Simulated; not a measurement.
# Cs₂TiF₆: density of states by element and shell

Cs₂TiF₆, trigonal, space group P3̄m1 (No. 164), a = 6.213 Å and c = 5.004 Å. Calculated with the PBE+U functional (a plane-wave cutoff of 420 eV and 3 × 3 × 6 k-points); the density of states was taken on 12 × 12 × 8 k-points. An effective U acts on Ti d (4 eV). The curves are smoothed (Gaussian, σ = 0.1 eV). Zero is the top of the valence band.

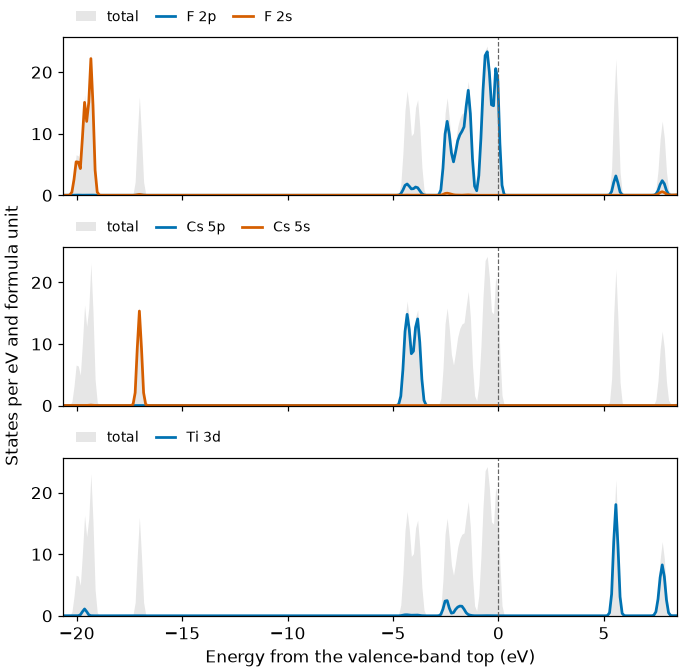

At the top of the valence band, within 1 eV of its edge, the states are almost purely F 2p (97 %). Above the gap of 5.5 eV, the first 1.5 eV of empty states are mostly Ti 3d (82 %) with F 2p (14 %). The tallest filled peak in the plot stands near −0.5 eV and is nearly all F 2p (96 %).

Spin–orbit coupling is left out; it splits the Cs 5p level in two, over 1 eV apart.

Measured cost: 38 s on 4 threads of Intel Xeon at 2.60GHz (Ice Lake), shared host (SCF, bands and DOS, PBE+U, spin-polarised, Cs2TiF6, 9 atoms, k-mesh 3×3×6, cutoff 420 eV, dense mesh 12×12×8).
